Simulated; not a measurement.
# CH₆AlNSi: Born-Oppenheimer dynamics

Aim: follow CH₆AlNSi for 50 steps with a Nosé-Hoover thermostat (700 K) and see how far bonds stretch and how energy moves between motion and potential.

Method: BLYP/def2-SVP with D4 dispersion; program: unnamed code, Gaussian basis.

## Step 1: The relaxed structure

The structure was relaxed beforehand with PBE0-D4 in a triple-zeta def2 set.

10 atoms, charge 0, spin multiplicity 1.

Atoms are counted from 1 here; the program's logs count them from 0.

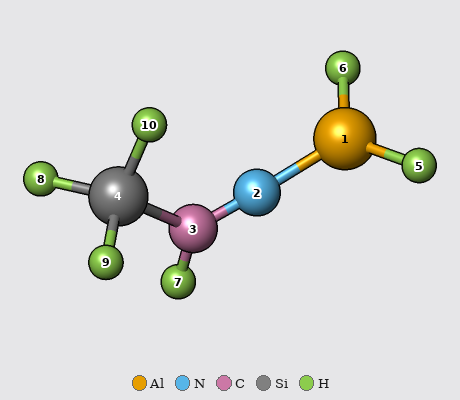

The geometry (aluminium amber, nitrogen blue, carbon pink, silicon grey, hydrogen green); atoms are numbered from 1 in the order of the file.

## Step 2: The run

The input, in.yaml:

```yaml
crystal:
  periodic: [false, false, false]
  atoms:
    - {symbol: Al, position_ang: [-0.801121, 2.183465, -0.771802]}
    - {symbol: N, position_ang: [-0.589944, 0.458631, -0.561592]}
    - {symbol: C, position_ang: [-0.390935, -0.758916, -0.367941]}
    - {symbol: Si, position_ang: [0.911583, -1.414691, 0.854879]}
    - {symbol: H, position_ang: [0.069193, 2.879539, -1.890826]}
    - {symbol: H, position_ang: [-1.855451, 2.894711, 0.164531]}
    - {symbol: H, position_ang: [-0.988007, -1.509202, -0.921944]}
    - {symbol: H, position_ang: [0.242906, -2.252899, 1.887020]}
    - {symbol: H, position_ang: [1.886527, -2.271511, 0.126633]}
    - {symbol: H, position_ang: [1.598249, -0.260426, 1.483942]}
basis:
  gaussian: {orbitals: def2-SVP}
hamiltonian: {xc: {name: BLYP}, dispersion: d4}
md: {timestep: 2 fs, n_steps: 50, ensemble: nvt_nose_hoover, temperature: 700, initial_velocities: maxwell_boltzmann, seed: 507}
```

Started as:

```sh
$ dft run in.yaml --threads 2 --pin off --events-out ev --progress --plain --max-ram 4352MiB
```

What it wrote:

```text
Functional definition: BLYP
  name "BLYP"
  cite "Becke, Phys. Rev. A 38, 3098 (1988) doi:10.1103/PhysRevA.38.3098"
  cite "Lee, Yang & Parr, Phys. Rev. B 37, 785 (1988) doi:10.1103/PhysRevB.37.785"
  parameter beta = 0.0042
  parameter a = 0.04918
  parameter b = 0.132
  parameter c = 0.2533
  parameter d = 0.349
  exchange = b88_x(beta = beta)
  correlation = lyp_c(a = a, b = b, c = c, d = d)
1067 factors; their error is unknown
mean field evaluation 1: about -17081.6456 eV, gradient 6.1e1 eV
mean field evaluation 2: about -17028.9175 eV, gradient 1.3e2 eV
mean field evaluation 4: about -17090.3458 eV, gradient 1.6e1 eV
mean field evaluation 8: about -17090.9449 eV, gradient 1.4e-1 eV
mean field evaluation 16: about -17090.8767 eV, gradient 1.7e-4 eV
mean field -17090.87667882 eV, -628.0781333344 hartree, gradient 1.4e-5 eV, S^2 0.000000; 0 other end points of the search recorded, 0 dependent functions left out
the calculation of the forces begins
reference -17090.87707870 eV, -628.0781480297 hartree; 23, 23 occupied and 71, 71 virtual orbitals, 1067 factors
md step     0: t =     0.00 fs  T =   700.0 K  F+E_penalty+E_count = -17091.31281342 eV  E_kin = 0.723856 eV  conserved = -17090.58895743 eV  (26 SCF iters)
these checks for a lower state are left out or cut short: starts, cluster_reference, orbital_swaps, neighbouring_geometries, increment
1067 factors; their error is unknown
mean field -17090.81053177 eV, -628.0757024752 hartree, gradient 1.2e-5 eV, S^2 0.000000; 0 other end points of the search recorded, 0 dependent functions left out
the calculation of the forces begins
reference -17090.81093063 eV, -628.0757171330 hartree; 23, 23 occupied and 71, 71 virtual orbitals, 1067 factors
md step     1: t =     2.00 fs  T =   643.0 K  F+E_penalty+E_count = -17091.24729559 eV  E_kin = 0.664878 eV  conserved = -17090.58242345 eV  (29 SCF iters, 7 dispersion substeps)
these checks for a lower state are left out or cut short: starts, cluster_reference, orbital_swaps, neighbouring_geometries, increment
1067 factors; their error is unknown
mean field evaluation 32: about -17090.7173 eV, gradient 1.4e-5 eV
mean field -17090.71725565 eV, -628.0722746410 hartree, gradient 1.4e-5 eV, S^2 0.000000; 0 other end points of the search recorded, 0 dependent functions left out
the calculation of the forces begins
reference -17090.71765622 eV, -628.0722893614 hartree; 23, 23 occupied and 71, 71 virtual orbitals, 1067 factors
md step     2: t =     4.00 fs  T =   561.5 K  F+E_penalty+E_count = -17091.15392731 eV  E_kin = 0.580627 eV  conserved = -17090.57335214 eV  (29 SCF iters, 7 dispersion substeps)
[... from here on, the SCF cycles and remarks between the steps are left out ...]
md step     3: t =     6.00 fs  T =   548.8 K  F+E_penalty+E_count = -17091.15021360 eV  E_kin = 0.567511 eV  conserved = -17090.58288372 eV  (30 SCF iters, 7 dispersion substeps)
md step     4: t =     8.00 fs  T =   517.6 K  F+E_penalty+E_count = -17091.12093171 eV  E_kin = 0.535222 eV  conserved = -17090.58611189 eV  (29 SCF iters, 7 dispersion substeps)
md step     5: t =    10.00 fs  T =   418.5 K  F+E_penalty+E_count = -17091.01034931 eV  E_kin = 0.432747 eV  conserved = -17090.57830053 eV  (29 SCF iters, 7 dispersion substeps)
md step     6: t =    12.00 fs  T =   342.2 K  F+E_penalty+E_count = -17090.92504059 eV  E_kin = 0.353888 eV  conserved = -17090.57221749 eV  (29 SCF iters, 7 dispersion substeps)
md step     7: t =    14.00 fs  T =   360.2 K  F+E_penalty+E_count = -17090.94793735 eV  E_kin = 0.372509 eV  conserved = -17090.57698001 eV  (29 SCF iters, 7 dispersion substeps)
md step     8: t =    16.00 fs  T =   417.0 K  F+E_penalty+E_count = -17091.01292697 eV  E_kin = 0.431229 eV  conserved = -17090.58394570 eV  (29 SCF iters, 7 dispersion substeps)
md step     9: t =    18.00 fs  T =   422.4 K  F+E_penalty+E_count = -17091.01867714 eV  E_kin = 0.436821 eV  conserved = -17090.58499968 eV  (29 SCF iters, 7 dispersion substeps)
md step    10: t =    20.00 fs  T =   385.0 K  F+E_penalty+E_count = -17090.96775577 eV  E_kin = 0.398075 eV  conserved = -17090.57382136 eV  (29 SCF iters, 7 dispersion substeps)
md step    11: t =    22.00 fs  T =   432.5 K  F+E_penalty+E_count = -17091.01654920 eV  E_kin = 0.447225 eV  conserved = -17090.57463022 eV  (29 SCF iters, 7 dispersion substeps)
md step    12: t =    24.00 fs  T =   547.1 K  F+E_penalty+E_count = -17091.14889239 eV  E_kin = 0.565708 eV  conserved = -17090.59004427 eV  (29 SCF iters, 7 dispersion substeps)
md step    13: t =    26.00 fs  T =   566.1 K  F+E_penalty+E_count = -17091.16178590 eV  E_kin = 0.585370 eV  conserved = -17090.58515447 eV  (29 SCF iters, 7 dispersion substeps)
md step    14: t =    28.00 fs  T =   522.4 K  F+E_penalty+E_count = -17091.10476090 eV  E_kin = 0.540159 eV  conserved = -17090.57527732 eV  (29 SCF iters, 7 dispersion substeps)
md step    15: t =    30.00 fs  T =   528.3 K  F+E_penalty+E_count = -17091.11151826 eV  E_kin = 0.546263 eV  conserved = -17090.57791691 eV  (30 SCF iters, 7 dispersion substeps)
md step    16: t =    32.00 fs  T =   569.1 K  F+E_penalty+E_count = -17091.15484280 eV  E_kin = 0.588456 eV  conserved = -17090.58124615 eV  (30 SCF iters, 7 dispersion substeps)
md step    17: t =    34.00 fs  T =   590.9 K  F+E_penalty+E_count = -17091.17919474 eV  E_kin = 0.611084 eV  conserved = -17090.58539771 eV  (29 SCF iters, 7 dispersion substeps)
md step    18: t =    36.00 fs  T =   540.1 K  F+E_penalty+E_count = -17091.12470664 eV  E_kin = 0.558530 eV  conserved = -17090.58592477 eV  (29 SCF iters, 7 dispersion substeps)
md step    19: t =    38.00 fs  T =   438.8 K  F+E_penalty+E_count = -17091.00512135 eV  E_kin = 0.453719 eV  conserved = -17090.57338863 eV  (30 SCF iters, 7 dispersion substeps)
md step    20: t =    40.00 fs  T =   409.3 K  F+E_penalty+E_count = -17090.97724714 eV  E_kin = 0.423300 eV  conserved = -17090.57801404 eV  (30 SCF iters, 7 dispersion substeps)
md step    21: t =    42.00 fs  T =   416.2 K  F+E_penalty+E_count = -17090.98904584 eV  E_kin = 0.430401 eV  conserved = -17090.58489462 eV  (30 SCF iters, 7 dispersion substeps)
md step    22: t =    44.00 fs  T =   374.7 K  F+E_penalty+E_count = -17090.93812719 eV  E_kin = 0.387439 eV  conserved = -17090.57917942 eV  (30 SCF iters, 7 dispersion substeps)
md step    23: t =    46.00 fs  T =   331.0 K  F+E_penalty+E_count = -17090.88751476 eV  E_kin = 0.342330 eV  conserved = -17090.57582735 eV  (30 SCF iters, 7 dispersion substeps)
md step    24: t =    48.00 fs  T =   337.7 K  F+E_penalty+E_count = -17090.89123680 eV  E_kin = 0.349205 eV  conserved = -17090.57487596 eV  (30 SCF iters, 7 dispersion substeps)
md step    25: t =    50.00 fs  T =   409.0 K  F+E_penalty+E_count = -17090.96449004 eV  E_kin = 0.422955 eV  conserved = -17090.57701920 eV  (30 SCF iters, 7 dispersion substeps)
md step    26: t =    52.00 fs  T =   508.2 K  F+E_penalty+E_count = -17091.07176800 eV  E_kin = 0.525480 eV  conserved = -17090.58519954 eV  (29 SCF iters, 7 dispersion substeps)
md step    27: t =    54.00 fs  T =   544.8 K  F+E_penalty+E_count = -17091.10462877 eV  E_kin = 0.563341 eV  conserved = -17090.58428973 eV  (30 SCF iters, 7 dispersion substeps)
md step    28: t =    56.00 fs  T =   546.9 K  F+E_penalty+E_count = -17091.09058686 eV  E_kin = 0.565503 eV  conserved = -17090.57246825 eV  (29 SCF iters, 7 dispersion substeps)
md step    29: t =    58.00 fs  T =   617.4 K  F+E_penalty+E_count = -17091.16840829 eV  E_kin = 0.638424 eV  conserved = -17090.58218696 eV  (29 SCF iters, 7 dispersion substeps)
md step    30: t =    60.00 fs  T =   665.6 K  F+E_penalty+E_count = -17091.21856395 eV  E_kin = 0.688238 eV  conserved = -17090.58795038 eV  (30 SCF iters, 7 dispersion substeps)
md step    31: t =    62.00 fs  T =   611.2 K  F+E_penalty+E_count = -17091.14988585 eV  E_kin = 0.632045 eV  conserved = -17090.58094791 eV  (29 SCF iters, 7 dispersion substeps)
md step    32: t =    64.00 fs  T =   526.3 K  F+E_penalty+E_count = -17091.05228203 eV  E_kin = 0.544212 eV  conserved = -17090.57616832 eV  (29 SCF iters, 7 dispersion substeps)
md step    33: t =    66.00 fs  T =   486.4 K  F+E_penalty+E_count = -17091.00487487 eV  E_kin = 0.502965 eV  conserved = -17090.57459641 eV  (29 SCF iters, 7 dispersion substeps)
md step    34: t =    68.00 fs  T =   510.0 K  F+E_penalty+E_count = -17091.03034284 eV  E_kin = 0.527343 eV  conserved = -17090.58036699 eV  (29 SCF iters, 7 dispersion substeps)
md step    35: t =    70.00 fs  T =   514.4 K  F+E_penalty+E_count = -17091.03861994 eV  E_kin = 0.531937 eV  conserved = -17090.58902590 eV  (29 SCF iters, 7 dispersion substeps)
md step    36: t =    72.00 fs  T =   415.4 K  F+E_penalty+E_count = -17090.92091395 eV  E_kin = 0.429605 eV  conserved = -17090.57831711 eV  (29 SCF iters, 7 dispersion substeps)
md step    37: t =    74.00 fs  T =   335.6 K  F+E_penalty+E_count = -17090.82557184 eV  E_kin = 0.347052 eV  conserved = -17090.56945753 eV  (27 SCF iters, 7 dispersion substeps)
md step    38: t =    76.00 fs  T =   359.9 K  F+E_penalty+E_count = -17090.86075158 eV  E_kin = 0.372130 eV  conserved = -17090.58338247 eV  (29 SCF iters, 7 dispersion substeps)
md step    39: t =    78.00 fs  T =   362.0 K  F+E_penalty+E_count = -17090.85727116 eV  E_kin = 0.374296 eV  conserved = -17090.58188711 eV  (29 SCF iters, 7 dispersion substeps)
md step    40: t =    80.00 fs  T =   325.1 K  F+E_penalty+E_count = -17090.80899546 eV  E_kin = 0.336136 eV  conserved = -17090.57589581 eV  (29 SCF iters, 7 dispersion substeps)
md step    41: t =    82.00 fs  T =   326.4 K  F+E_penalty+E_count = -17090.80328116 eV  E_kin = 0.337569 eV  conserved = -17090.57283914 eV  (29 SCF iters, 7 dispersion substeps)
md step    42: t =    84.00 fs  T =   410.1 K  F+E_penalty+E_count = -17090.88690228 eV  E_kin = 0.424125 eV  conserved = -17090.57473067 eV  (29 SCF iters, 7 dispersion substeps)
md step    43: t =    86.00 fs  T =   544.6 K  F+E_penalty+E_count = -17091.02754370 eV  E_kin = 0.563151 eV  conserved = -17090.58281066 eV  (29 SCF iters, 7 dispersion substeps)
md step    44: t =    88.00 fs  T =   633.3 K  F+E_penalty+E_count = -17091.11160028 eV  E_kin = 0.654881 eV  conserved = -17090.58328255 eV  (29 SCF iters, 7 dispersion substeps)
md step    45: t =    90.00 fs  T =   668.7 K  F+E_penalty+E_count = -17091.13127523 eV  E_kin = 0.691458 eV  conserved = -17090.57550280 eV  (30 SCF iters, 7 dispersion substeps)
md step    46: t =    92.00 fs  T =   719.2 K  F+E_penalty+E_count = -17091.17736358 eV  E_kin = 0.743673 eV  conserved = -17090.57918478 eV  (29 SCF iters, 7 dispersion substeps)
md step    47: t =    94.00 fs  T =   741.7 K  F+E_penalty+E_count = -17091.19664311 eV  E_kin = 0.766992 eV  conserved = -17090.58551615 eV  (28 SCF iters, 7 dispersion substeps)
md step    48: t =    96.00 fs  T =   672.2 K  F+E_penalty+E_count = -17091.10948747 eV  E_kin = 0.695142 eV  conserved = -17090.58027464 eV  (30 SCF iters, 7 dispersion substeps)
md step    49: t =    98.00 fs  T =   563.4 K  F+E_penalty+E_count = -17090.98302619 eV  E_kin = 0.582555 eV  conserved = -17090.57525742 eV  (29 SCF iters, 7 dispersion substeps)
these checks for a lower state are left out or cut short: starts, cluster_reference, orbital_swaps, neighbouring_geometries, increment
1067 factors; their error is unknown
mean field -17090.45241689 eV, -628.0625419959 hartree, gradient 1.8e-5 eV, S^2 0.000000; 0 other end points of the search recorded, 0 dependent functions left out
the calculation of the forces begins
reference -17090.45281297 eV, -628.0625565518 hartree; 23, 23 occupied and 71, 71 virtual orbitals, 1067 factors
1067 factors; their error is unknown
mean field evaluation 416: about -17090.2651 eV, gradient 9.1e0 eV
mean field -17090.45241689 eV, -628.0625419959 hartree, gradient 2.0e-5 eV, S^2 0.000000; 1 other end points of the search recorded, 0 dependent functions left out
the calculation of the forces begins
reference -17090.45281297 eV, -628.0625565518 hartree; 23, 23 occupied and 71, 71 virtual orbitals, 1067 factors
md step    50: t =   100.00 fs  T =   489.9 K  F+E_penalty+E_count = -17090.89696616 eV  E_kin = 0.506602 eV  conserved = -17090.57280861 eV  (29 SCF iters, 7 dispersion substeps)
Total energy: -17090.89736225 eV, -628.0788934365 hartree
Atom 0 at    -0.580657     2.111705    -0.793626 Å, force     1.295334    -0.292319    -0.721599 eV/Å
Atom 1 at    -0.916356     0.355212    -0.583655 Å, force     0.065890     0.479137     0.325629 eV/Å
Atom 2 at    -0.718204    -0.840521    -0.223190 Å, force     0.802118     0.174555     0.605516 eV/Å
Atom 3 at     0.953136    -1.277663     0.823742 Å, force    -0.217278     0.958766    -0.677531 eV/Å
Atom 4 at     0.499380     2.167902    -2.153551 Å, force    -1.012199     0.329818     0.960254 eV/Å
Atom 5 at    -0.903723     3.231562     0.353277 Å, force    -0.115398    -0.413066    -0.526706 eV/Å
Atom 6 at    -1.454684    -1.622538    -0.463500 Å, force    -0.322149    -0.557406    -0.170523 eV/Å
Atom 7 at     2.106798    -1.466935    -0.181805 Å, force    -0.479096    -0.236329     0.425211 eV/Å
Atom 8 at     1.263361     0.067852     1.483746 Å, force    -0.110329    -0.486739    -0.000006 eV/Å
Atom 9 at     0.818675    -2.385205     1.844692 Å, force     0.093106     0.043582    -0.220245 eV/Å
Dipole moment:    -0.119364    -0.229688     0.135523 e Å
```

Wall time 77 s (2 threads of Arm Neoverse V1, shared host).

## Step 3: Frames and traces

Every 4 steps, with energies from the start:

| time (fs) | T (K) | potential (meV) | conserved (meV) | Al1–H5 (Å) |
| --- | --- | --- | --- | --- |
| 0.0 | 700 | 0.0 | 0.00 | 1.579 |
| 8.0 | 518 | 191.9 | 2.84 | 1.616 |
| 16.0 | 417 | 299.9 | 5.01 | 1.633 |
| 24.0 | 547 | 163.9 | -1.09 | 1.554 |
| 32.0 | 569 | 158.0 | 7.71 | 1.690 |
| 40.0 | 409 | 335.6 | 10.94 | 1.504 |
| 48.0 | 338 | 421.6 | 14.08 | 1.717 |
| 56.0 | 547 | 222.2 | 16.49 | 1.481 |
| 64.0 | 526 | 260.5 | 12.79 | 1.721 |
| 72.0 | 415 | 391.9 | 10.64 | 1.505 |
| 80.0 | 325 | 503.8 | 13.06 | 1.685 |
| 88.0 | 633 | 201.2 | 5.67 | 1.575 |
| 96.0 | 672 | 203.3 | 8.68 | 1.644 |

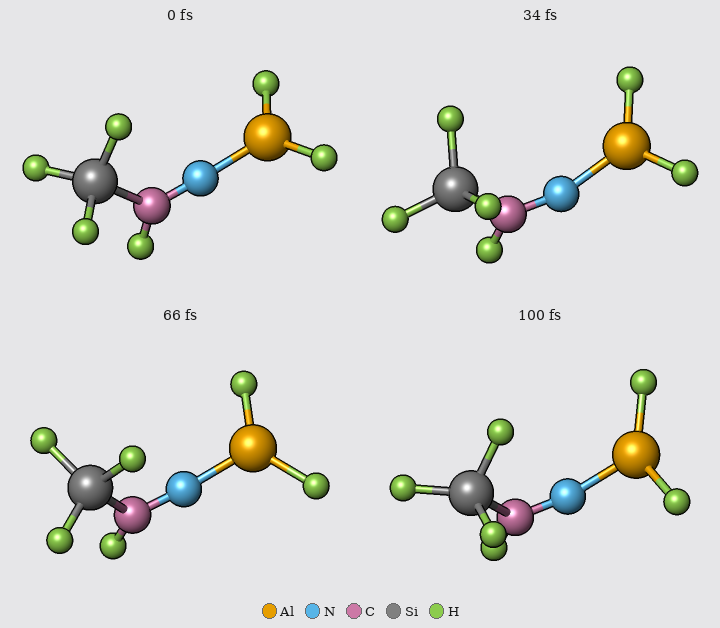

Four frames; sticks are those of the first frame.

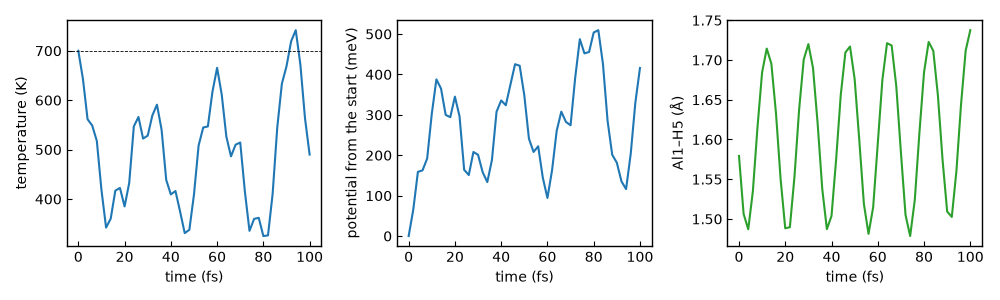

Temperature (the set value dashed), potential energy and the bond that swings most.

Positions (Å) and forces (eV/Å) at 100.0 fs:

```xyz
10

Al   -0.581    2.112   -0.794    1.295   -0.292   -0.722
N    -0.916    0.355   -0.584    0.066    0.479    0.326
C    -0.718   -0.841   -0.223    0.802    0.175    0.606
Si    0.953   -1.278    0.824   -0.217    0.959   -0.678
H     0.499    2.168   -2.154   -1.012    0.330    0.960
H    -0.904    3.232    0.353   -0.115   -0.413   -0.527
H    -1.455   -1.623   -0.464   -0.322   -0.557   -0.171
H     2.107   -1.467   -0.182   -0.479   -0.236    0.425
H     1.263    0.068    1.484   -0.110   -0.487    0.000
H     0.819   -2.385    1.845    0.093    0.044   -0.220
```

## Step 4: Summary of results

| quantity | value |
| --- | --- |
| length | 50 steps of 2.0 fs |
| temperature, first and last frame | 700, 490 K |
| temperature, second half | mean 520 K, from 325 to 742 K |
| swing of the potential | 510 meV |
| largest change of the conserved energy | 19.50 meV |
| range of Al1–H5 | 1.479 to 1.738 Å |

**Reading.** From 700 K at the start the temperature swings between 325 and 742 K: with 10 atoms it has no steady value yet; starting near a minimum, about half of the kinetic energy flows into the potential. The conserved energy moves by 19.50 meV, 3.8 % of the potential's swing. Al1–H5 swings most, by 0.26 Å; no bond breaks. A run of 100 fs gives no averages.
